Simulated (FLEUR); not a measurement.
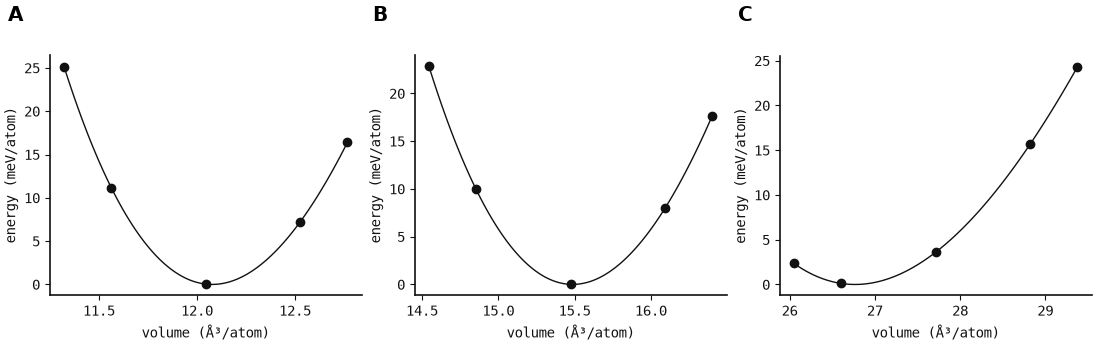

Each panel shows the energy against volume for one of these solids: AlCu₃, Fm-3m (No. 225); In₃Se, Pm-3m (No. 221); TiAl₃, Pm-3m (No. 221).

How it was computed, with FLEUR MaX-R8.1 (later development tree): all-electron LAPW DFT, no spin polarisation; energies at scaled volumes of the given cell, shape and fractions fixed, counted from the fit's minimum, third-order Birch-Murnaghan fit. Level: r2SCAN.

Which panel belongs to which solid?

A is AlCu₃ (energy from 0.02 meV/atom to 25.16 meV/atom, V0 12.08 Å³/atom, B0 150 GPa); B is TiAl₃ (energy from 0.00 meV/atom to 22.84 meV/atom, V0 15.49 Å³/atom, B0 115 GPa); C is In₃Se (energy from 0.11 meV/atom to 24.29 meV/atom, V0 26.77 Å³/atom, B0 37.1 GPa).
